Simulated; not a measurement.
# GdN: which moments are parallel?

GdN, cubic, space group Fm3̄m (No. 225). Collinear spins, PBE+U. Arrows show the moments; their direction in space is only a way to draw them. Other atoms are drawn small. Thin lines mark a cell that repeats in the calculation.

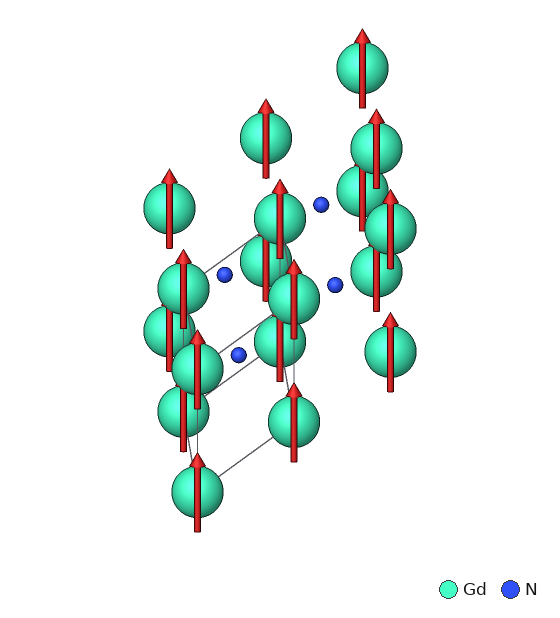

The Gd atoms carry 6.94 μB each, as the program attributes them to the atoms. Weaker moments, up to 0.15 μB on N, have no arrow. The cell that ran holds one such atom, so the moments of all Gd atoms are parallel by construction. One run doesn't tell whether another order has a lower energy.

Run time: 0.7 s on 4 threads of Arm Neoverse V2, shared host (SCF, PBE+U, spin-polarised, GdN, 2 atoms, k-mesh 8×8×8, cutoff 420 eV).
